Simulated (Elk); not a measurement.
# Optical response of CsCl

CsCl (space group Pm3̄m, No. 221), with a = 4.123 Å. The response was computed with PBEsol in Elk, from independent transitions between the bands, on a mesh of 11 × 11 × 11 k-points, with Lorentzian lines of 0.20 eV full width, widened afterwards by a Gaussian of 0.42 eV to dampen the ripples of the k-mesh.

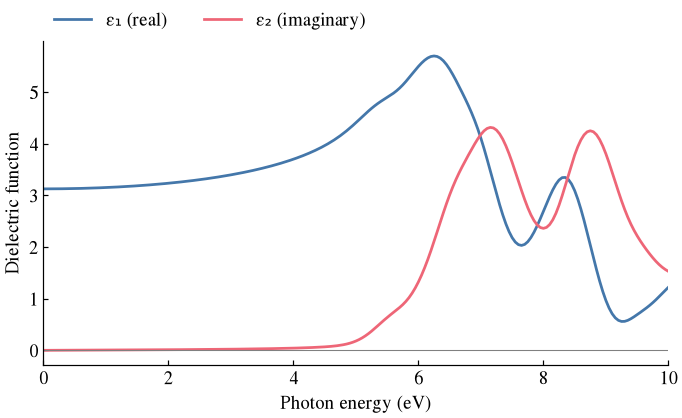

With the ions held still, the dielectric constant at zero frequency is 3.13; its root, 1.77, is the refractive index between the lattice vibrations and the gap. ε₂ is largest at 7.2 eV (4.32) and almost as large at 8.8 eV. Nowhere in the plot does ε₁ fall below zero. The smallest vertical gap on the mesh is 5.09 eV.

Small bumps, above all near the onset, can be left over from the k-mesh. The attraction between electron and hole is left out; with a gap this wide it binds excitons that shape the first part of a measured spectrum. Local fields are left out too. The gap of PBEsol is as a rule too small: direct transitions that show just above it here may need more energy in the real crystal.

Measured cost of this study's runs, whether or not they are used above (Elk, PBEsol, LAPW, CsCl, 2 atoms, k-mesh 11×11×11), all on 4 threads of Intel Xeon 6975P-C (Granite Rapids), shared host:

| run | wall time |
| --- | --- |
| SCF | 6.6 s |
| independent-particle spectrum | 2.9 s |

Each time is that of one step. Some steps read the files of earlier runs, which need not all be listed here.
